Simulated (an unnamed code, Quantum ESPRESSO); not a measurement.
# BeS (F-43m): what a setting does to the phonons, part 5 of 5

Aim: how the phonons of BeS (F-43m) move with one setting, and at what cost.

Quantum ESPRESSO 7.5; DFT LDA, scalar-relativistic, plane waves, PseudoDojo norm-conserving pseudopotentials.

So far. Step 24 (Linear response at Γ, k mesh 12×12×12): The highest optical mode without the LO-TO term lies at 593.6 cm⁻¹, -0.0 from the run before. Step 25 (The series together: k divisions): The optical modes lie up to 4.5 cm⁻¹ from the reference run of the series, and 0.01 cm⁻¹ in the run next to it. These are the frequencies of ph.x before the sum rule.

The database entry behind the starting cell differs from later determinations by our own check (0.1 to 0.3 % short, probably kX units), so it need not match the best structure at ambient conditions.

## (26) A second program

A second program on the same cell, potentials, cutoff and meshes tests the implementation of the phonon response, not its convergence. Its field response is summed in its own way. Its k mesh is centred on Γ.

This step: DFT LDA, scalar-relativistic, plane waves, PseudoDojo norm-conserving pseudopotentials (unnamed code).

Contents of input.yaml:

```yaml
crystal:
  lattice:
    - [-2.397874952, 0.0, 2.397874952]
    - [0.0, 2.397874952, 2.397874952]
    - [-2.397874952, 2.397874952, 0.0]
  atoms:
    - { symbol: Be, position: [0.0, 0.0, 0.0] }
    - { symbol: S, position: [0.25, 0.25, 0.25] }
kpoints:
  mp_grid: { grid: [8, 8, 8] }
hamiltonian:
  xc: lda
  pseudopotentials: { kind: nc, accuracy: standard }
scf:
  occupations: { method: fixed }
output:
  eigenvalues: true
basis:
  ecutwfc: 1197.301
phonons:
  method: dfpt
  dielectric: true
  rigid_motions: translations
  raman: true
```

The run is started by

```
$ dft run input.yaml --threads 4 --pin off --max-ram 8192MiB --backend cpu --events-out ev --progress --plain --runs-dir out
```

What it wrote:

```text
Engine: dft, aarch64-unknown-linux-gnu
Pseudopotentials: kind: nc
Pseudopotential: Be, nc, valence charge 4, recommended cutoff 1197.300995 eV (normal), Be.nc.paw (PseudoDojo's, or run here from an input of PseudoDojo's; its table is named by hamiltonian.pseudopotentials.accuracy)
Pseudopotential: S, nc, valence charge 6, recommended cutoff 734.707429 eV (normal), S.nc.paw (PseudoDojo's, or run here from an input of PseudoDojo's; its table is named by hamiltonian.pseudopotentials.accuracy)
Functional definition: SPW92
  exchange = slater_x
  correlation = pw_c
Crystal: 2 atoms, lattice volume = 27.575 Å³
Basis set: ecut = 1197.301 eV, 2637 PW (Γ), exchange–correlation on 80×80×80 points (8 copies of the dense FFT grid, shifted against one another)
Bands: 9, of which v1, the nominal top of the filled ones, is band 5 counted from 1 (4 counted from 0)
Symmetry: 24 space group operations
k-points: 95 of 512 (irreducible under 4 space group operations, time reversal used)
Non-local potential: Be, projectors of the file, l = 0: 2, l = 1: 2
Non-local potential: S, projectors of the file, l = 0: 2, l = 1: 2, l = 2: 2
Initial density: superposition of atomic densities (chi_scale 0.1, normalization cell, long waves kept (reshape's long-wave potential 0.00 eV rms))
Initial wavefunctions: pseudopotential atomic-orbital guess
Functional: x = slater, c = lda
SCF iter   1: F=—  HF=-679.799547 eV  |F-HF|=—  |Δ(HF+E_count)|=         —  Δρ=5.27e-2  dr2=7.51e-1  ethr=3.10e-3  ⟨swp⟩=5.0  Hψ=6206  notcnv=0  defer=148
preconditioner: auto → none  [insulator: Δε(μ)=3.111 eV  Ē_g=12.889 eV  n_scr=8 (ndim 8)  ℏωp=20.0 eV  f_vac=0.000  ε∞_Penn≈3.4]
SCF iter   2: F=—  HF=-679.532097 eV  |F-HF|=—  |Δ(HF+E_count)|=   2.67e-1  Δρ=2.04e-2  dr2=9.51e-2  ethr=3.10e-3  ⟨swp⟩=2.5  Hψ=1906  notcnv=0  defer=173
SCF iter   3: F=—  HF=-679.500196 eV  |F-HF|=—  |Δ(HF+E_count)|=   3.19e-2  Δρ=2.87e-3  dr2=9.05e-4  ethr=9.51e-4  ⟨swp⟩=3.3  Hψ=1476  notcnv=0  defer=179
SCF iter   4: F=—  HF=-679.500146 eV  |F-HF|=—  |Δ(HF+E_count)|=   4.96e-5  Δρ=8.48e-4  dr2=1.14e-4  ethr=9.05e-6  ⟨swp⟩=3.3  Hψ=1492  notcnv=0  defer=181
SCF iter   5: F=—  HF=-679.500139 eV  |F-HF|=—  |Δ(HF+E_count)|=   7.70e-6  Δρ=4.22e-5  dr2=2.57e-7  ethr=1.14e-6  ⟨swp⟩=2.1  Hψ=1210  notcnv=0  defer=179
SCF iter   6: F=—  HF=-679.500137 eV  |F-HF|=—  |Δ(HF+E_count)|=   2.19e-6  Δρ=6.93e-6  dr2=4.36e-9  ethr=2.57e-9  ⟨swp⟩=2.5  Hψ=1240  notcnv=0  defer=92
SCF iter   7: F=-679.500137 eV  HF=-679.500137 eV  |F-HF|=3.56e-11  |Δ(HF+E_count)|=   1.62e-9  Δρ=4.36e-7  dr2=6.09e-11  ethr=1.00e-12  ⟨swp⟩=9.6  Hψ=6864  notcnv=0
SCF 1 converged in 7 iterations: F = -679.500137 eV  dr2 = 6.09e-11
DFPT response loops at Γ: preconditioner auto → none (the input reference at scf.mixing.eps_inf says where Resta's filter doesn't serve); β = 0.50; Broyden in place of MSR1
── the response to a field inside a basis, on 10×10×10 k-points: an SCF that follows is theirs, and a resumed run solves both again ──
Bands: 6, of which v1, the nominal top of the filled ones, is band 5 counted from 1 (4 counted from 0)
k-points: 110
Initial density: handed on by an earlier stage of this run
Initial wavefunctions: pseudopotential atomic-orbital guess (no wavefunctions were taken with the density)
Eigensolver: Dense (110 Hₖ)
SCF iter   1: F=—  HF=-679.499573 eV  |F-HF|=—  |Δ(HF+E_count)|=         —  Δρ=3.80e-5  dr2=1.13e-7  ethr=1.00e-1
preconditioner: auto → none  [insulator: Δε(μ)=2.996 eV  Ē_g=10.469 eV  n_scr=8 (ndim 8)  ℏωp=20.0 eV  f_vac=0.000  ε∞_Penn≈4.6]
SCF iter   2: F=—  HF=-679.499573 eV  |F-HF|=—  |Δ(HF+E_count)|=   3.03e-8  Δρ=1.83e-5  dr2=1.34e-8  ethr=1.13e-9
SCF iter   3: F=—  HF=-679.499573 eV  |F-HF|=—  |Δ(HF+E_count)|=   1.56e-8  Δρ=5.75e-6  dr2=1.42e-9  ethr=1.34e-10
SCF iter   4: F=-679.499573 eV  HF=-679.499573 eV  |F-HF|=4.43e-12  |Δ(HF+E_count)|=   1.71e-9  Δρ=3.44e-7  dr2=6.59e-12  ethr=1.42e-11
SCF 1 converged in 4 iterations: F = -679.499573 eV  dr2 = 6.59e-12
DFPT response loops at Γ: mixed as the last ones told, above
DFPT response loops at Γ: mixed as the last ones told, above
SCF converged after 7 iterations
Free energy (F): -679.500137 eV
Harris-Foulkes:  -679.500137 eV  (|F-HF|=3.56e-11)
Internal energy: -679.500137 eV  (E = F + TS)
E sigma→0 (E₀):  -679.500137 eV
Fermi energy:    5.756501 eV
--- Per-component energies (eV) ---
  E_band       = -179.253019
  E_kinetic    = 341.157998
  E_local      = -371.838454  (includes V_loc(G=0)·N_el)
  E_nonlocal   = -183.659874
  E_hartree    = 101.112635
  E_xc         = -150.555946
  E_vxc        = -167.138014  (∫ρ·V_xc dr)
  E_ewald      = -415.716496
  E_smearing   = -0.000000  (= −TS)
  E_closure    = 0.000000  (closes the sum)
  Σ components = -679.500137   (vs F -679.500137, Δ=0.00e0)
--- Band table (eV; the first three rows and the last of 95) ---
  k-point 0: bands = ["-91.5169", "-8.1384", "5.7565", "5.7565", "5.7565", "11.2680", "11.2680", "11.2680", "11.7024"]
  k-point 1: bands = ["-91.5169", "-7.9524", "4.4978", "5.5426", "5.5426", "11.2578", "11.6406", "11.6406", "12.9872"]
  k-point 2: bands = ["-91.5168", "-7.4368", "2.3056", "5.1215", "5.1215", "11.2528", "12.1976", "12.1976", "15.0872"]
  k-point 94: bands = ["-91.5168", "-5.8441", "0.5499", "2.9676", "2.9676", "8.5870", "10.5209", "18.5698", "18.5698"]
--- Phonons (Γ-DFPT): 2 representative perturbations + reference, on 95 of 512 k-points (Σ response iterations 6) ---
  k mesh reduced under 4 symmetry operations, with k and −k counted as one. Each operation leaves every solved perturbation unchanged. A smaller set is not considered because the run solves the response to a homogeneous field
  ASR residual: 2.643e-4 → 0.000e0 eV/Å²; symmetrization residual: 3.265e-7 eV/Å²
  ASR residual per site (eV/Å²): 2.64e-4 8.60e-5
  Γ frequencies (cm⁻¹): 0.00 0.00 0.00 593.61 593.61 593.61
  ε∞ (high-frequency dielectric tensor):
        5.436178    -0.000000     0.000000
       -0.000000     5.436178    -0.000000
        0.000000    -0.000000     5.436178
  ε⁰ (static dielectric tensor: ions relaxed, cell fixed):
        7.144102    -0.000000     0.000000
       -0.000000     7.144102    -0.000000
        0.000000    -0.000000     7.144102
  ε⁰ − ε∞ (ionic part):
        1.707925    -0.000000     0.000000
       -0.000000     1.707925     0.000000
        0.000000     0.000000     1.707925
  softest optical mode at Γ: 593.61 cm⁻¹; the repairs (sum rule, projections) moved no ω² at Γ by more than (2.83 cm⁻¹)²
  Born effective charges Z* (e; rows j = field, columns β = displacement):
    site 0:
         1.54028   -0.00000    0.00000
        -0.00000    1.54028    0.00000
         0.00000    0.00000    1.54028
    site 1:
        -1.54028    0.00000   -0.00000
         0.00000   -1.54028   -0.00000
        -0.00000   -0.00000   -1.54028
  Z* charge neutrality: 1.561e-4 e pre-enforcement
  solved inside a basis spanned on kpoints, on 10×10×10 k-points transformed towards the longest dipole: ε∞ is read to err by 1.4e-2, Z* by 6.4e-3 e (field_mesh: kpoints solves on kpoints); Z* is corrected for what the basis lacks
  Raman tensors (in the event stream and the table raman_tensors.tsv): an entry may err by 1.2e-3 Å², one of the second-order susceptibility by 2.7e-3 pm/V (basis, points and sum rule); their sum over the sites missed zero by 6.763e-6 Å² ahead of its enforcement
  optical modes at Γ without the LO–TO term, one row a degenerate level:
      ω (cm⁻¹)  modes    IR ((D/Å)²/amu)  static Raman (Å⁴/amu)  depolarisation
        593.61      3            23.3420                49.6706           0.750
  optical modes at Γ + LO–TO along q̂ = [1.0000, 0.0000, 0.0000]:
      ω (cm⁻¹)  modes    IR ((D/Å)²/amu)  static Raman (Å⁴/amu)  depolarisation
        593.61      2            15.5613                33.1137           0.750
        680.50      1             7.7807                23.2435           0.750
  optical modes at Γ + LO–TO along q̂ = [0.0000, 1.0000, 0.0000]:
      ω (cm⁻¹)  modes    IR ((D/Å)²/amu)  static Raman (Å⁴/amu)  depolarisation
        593.61      2            15.5613                33.1137           0.750
        680.50      1             7.7807                23.2435           0.750
  optical modes at Γ + LO–TO along q̂ = [0.0000, 0.0000, 1.0000]:
      ω (cm⁻¹)  modes    IR ((D/Å)²/amu)  static Raman (Å⁴/amu)  depolarisation
        593.61      2            15.5613                33.1137           0.750
        680.50      1             7.7807                23.2435           0.750
```

Elapsed: 96 s, on 4 threads of Arm Neoverse N1, shared host; peak memory 0.88 GiB.

Numbers from this step:

| Quantity | Value |
| --- | --- |
| sum-rule residual before enforcement | 2.64e-4 eV/Å² |
| miss of the charge sum rule | 1.56e-4 e |
| estimated error of the dielectric tensor | 0.01355 |
| estimated error of the Born charges | 0.006450 e |
| mean high-frequency dielectric constant | 5.436 |
| largest Born charge in size (third of the trace) | 1.540 e |
| mean static dielectric constant | 7.144 |

Transverse modes. Infrared lines, with heights relative to the strongest:

| position (cm⁻¹) | label | IR intensity ((D/Å)²/amu), degenerate modes summed, relative |
| --- | --- | --- |
| 594 | T2 | 100 |

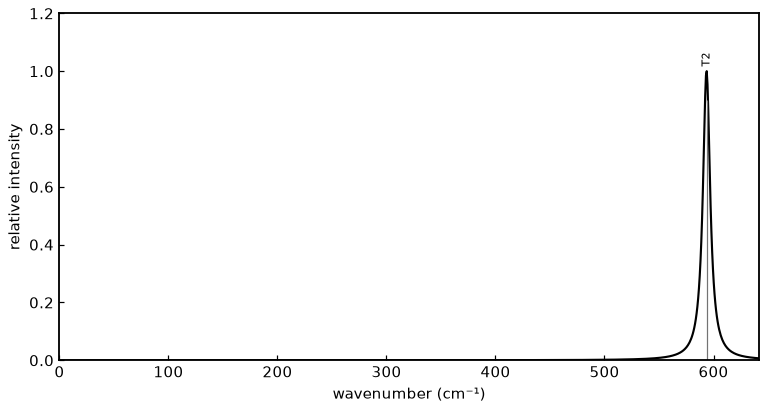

The infrared spectrum, broadened with Lorentzians of width 8 cm⁻¹; bars mark the lines.

Activity x (w_L - w)^4 (n + 1)/w, 532 nm, 300 K. Raman lines, with heights relative to the strongest:

| position (cm⁻¹) | label | Stokes intensity, strongest 100 |
| --- | --- | --- |
| 594 | T2 | 100 |

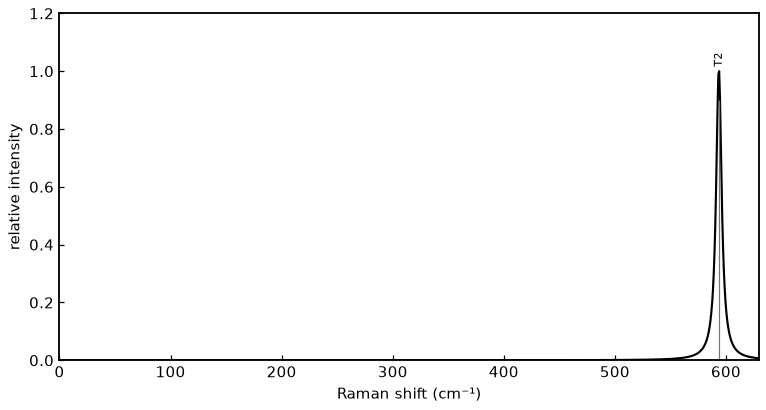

The Raman spectrum, broadened with Lorentzians of width 6 cm⁻¹; bars mark the lines.

## (27) Side by side: QE PseudoDojo and the unnamed code, PseudoDojo

Worked out from the results:

- root-mean-square difference: 0.01 cm⁻¹
- largest difference: 0.01 cm⁻¹

Frequencies side by side, by row:

| q (reciprocal lattice) | mode | QE PseudoDojo (cm⁻¹) | unnamed code, PseudoDojo (cm⁻¹) |
| --- | --- | --- | --- |
| 0 0 0 | 1 | 0 | 0 |
| 0 0 0 | 2 | 0 | 0 |
| 0 0 0 | 3 | 0 | 0 |
| 0 0 0 | 4 | 593.6 | 593.6 |
| 0 0 0 | 5 | 593.6 | 593.6 |
| 0 0 0 | 6 | 593.6 | 593.6 |

The two runs side by side. Further quantities:

| quantity | QE PseudoDojo | unnamed code, PseudoDojo |
| --- | --- | --- |
| mean ε∞ | 5.467 | 5.436 |
| largest Born charge in size (e; the first before, the second after the charge sum rule) | 1.549 | 1.54 |

At the zone centre the largest difference (acoustic modes at Γ apart) is 0.002 % of the highest mode.

## (28) Summary of results

```
space group after relaxation                                           : F-43m
volume per atom                                                        : 13.8 Å³
gap on the k-mesh                                                      : 2.83 eV
highest optical zone-centre mode (no LO-TO term)                       : 593.6 cm⁻¹
highest mode moved by the LO-TO term                                   : 680.5 cm⁻¹
mean high-frequency dielectric constant                                : 5.47
largest Born charge in size (third of the trace)                       : 1.55 e
mean static dielectric constant                                        : 7.18
imaginary optical modes at the zone centre (no q mesh in this session) : none
shift between the two tightest values of k divisions                   : 0.0100 cm⁻¹
largest difference from the unnamed code, PseudoDojo                             : 0.01 cm⁻¹
```

In words: The step to the tightest k divisions moves no mode (acoustic ones at Γ apart) by more than 0.05 cm⁻¹, and from k divisions 6 on these modes hold within 1 cm⁻¹ of the tightest run. Over the series in k divisions the highest listed mode runs from 593.6 to 598.0 cm⁻¹. Over the series in alpha_mix the highest listed mode runs from 593.6 to 593.6 cm⁻¹. At the LDA level the optical modes of BeS (F-43m) at the zone centre (no LO-TO term) lie at 594 cm⁻¹. Along the directions run, the highest mode that the macroscopic field moves lies at 680 cm⁻¹. Lattice motion raises the mean dielectric constant from 5.467 to 7.184. The Born charge of Be is 1.540 e against a formal charge of +2: moving the atom carries less polarisation than a rigid ion would, as is usual in tetrahedral, largely covalent crystals. The Lyddane-Sachs-Teller relation holds: (ωLO/ωTO)² is 1.31 and ε₀/ε∞ is 1.31. QE PseudoDojo and the unnamed code, PseudoDojo agree to 0.01 cm⁻¹ (0.002 % of the highest mode compared) on all solved modes but the acoustic ones at Γ, without the LO-TO term. These are harmonic frequencies at zero temperature: anharmonic shifts and linewidths and thermal expansion are left out.

[Host names and launcher messages were left out of these logs when they were recorded.]

[Logs are printed without paths, hosts, clocks, repeated set-up lines and the standing remarks that a program may print on its own settings, such as how far it seeks lower states.]

[Hosts, paths, dates, database ids (printed as entryN), source tags and the programs' standing remarks are cut or masked in the printed files.]
